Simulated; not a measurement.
# Settings and their price: glassy 76SiO2-24MgO (mol %) (94 atoms)

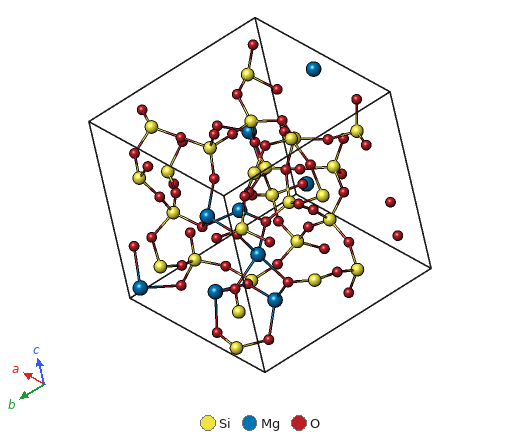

The cell (silicon yellow, magnesium blue, oxygen red). Bonds to atoms that aren't drawn are left out. Some periodic images of atoms are drawn too.

Density of this cell: 2.49 g/cm³. The cell holds 94 atoms: 26 Si, 8 Mg and 60 O. Cell: a = 10.793 Å, b = 10.793 Å, c = 10.793 Å, α = 90.0°, β = 90.0°, γ = 90.0°. 94 atoms (26 Si, 8 Mg, 60 O) placed at random at 2.34 g/cm³, melted at 4000 K for 10 ps at fixed volume with the Morse and Coulomb pair potential with partial charges (Pedone, Malavasi, Menziani, Cormack and Segre, J. Phys. Chem. B 110, 11780 (2006)). Quenched from 4000 K to 300 K at 50 K/ps and fixed volume, held 10 ps at zero pressure.

Geometry: as built.

Reference run: Kohn-Sham DFT, PBE, PAW (set soft_2), plane waves, cutoff 420 eV, Γ point, fixed occupations.

```
r.m.s. force component                           : 1.265 eV/Å
pressure                                         : 3.423 GPa
gap (highest filled to lowest empty level) : 2.259 eV
SCF cycles                                       : 9
time                                             : 9.6 s on 4 threads of Intel Xeon 6975P-C (Granite Rapids), shared host
```

Q: Estimate how much each variant changes the results, and its time and memory.
- functional HSE06
- functional r2SCAN (500 eV)
- functional LDA
- functional PBE0
- functional PBEsol
- functional B3LYP
- scf.lower_state_search = "standard" and scf.n_extra_bands = 8

Each row is set against the plane-wave reference (Kohn-Sham DFT, PBE, PAW (set soft_2), plane waves; r.m.s. force component 1.27 eV/Å). Energies are set beside the reference only for runs with its functional, potentials and electron count. Times are for 4 threads of Intel Xeon 6975P-C (Granite Rapids), shared host. The reference's time includes grids, which some other runs skip.

```tsv
run	Δ force, r.m.s. (meV/Å)	share of r.m.s. force (%)	Δ energy (meV/atom)	Δ pressure (GPa)	Δ gap (eV)	cycles	time	host memory (GiB)
reference	-	-	-	-	-	9	9.6 s	1.6
functional HSE06	161	12.8	-	-4.77	1.61	17	2.1 min	3.9
functional r2SCAN (500 eV)	132	10.4	-	-4.74	0.540	9	19 s	3.3
functional LDA	159	12.6	-	-6.83	-0.138	10	7.8 s	1.5
functional PBE0	165	13.0	-	-4.86	2.38	18	2.2 min	3.9
functional PBEsol	55.7	4.40	-	-2.67	-0.0617	10	8.9 s	1.6
functional B3LYP	146	11.5	-	-3.25	1.96	17	2.1 min	3.9
scf.lower_state_search = "standard" and scf.n_extra_bands = 8	0.018	0.0015	0	0	0	10	7.2 s	1.4
```

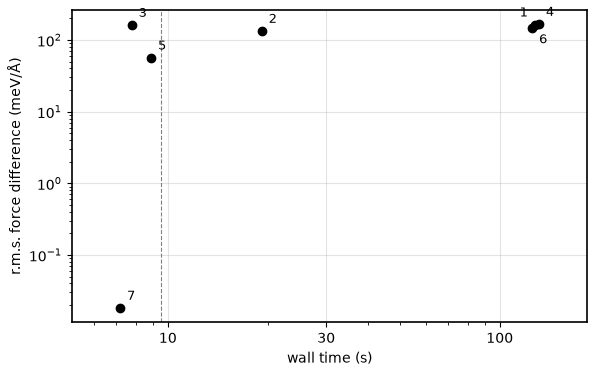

Force difference from the reference against wall time; the dashed line marks the reference's time. Points: 1 functional HSE06; 2 functional r2SCAN (500 eV); 3 functional LDA; 4 functional PBE0; 5 functional PBEsol; 6 functional B3LYP; 7 scf.lower_state_search = "standard" and scf.n_extra_bands = 8.

Among the changes of functional, dispersion, potentials or spin set against this reference, functional PBE0 moves the forces most, by 165 meV/Å r.m.s. (13 %). The setting scf.lower_state_search = "standard" and scf.n_extra_bands = 8 changes forces by 0.018 meV/Å r.m.s. The gap changes by +1.61 eV with HSE06. 

[Logs are printed without paths, hosts, clocks, repeated set-up lines and the standing remarks that a program may print on its own settings, such as how far it seeks lower states.]

[Hosts, paths, dates, database ids (printed as entryN), source tags and the programs' standing remarks are cut or masked in the printed files.]
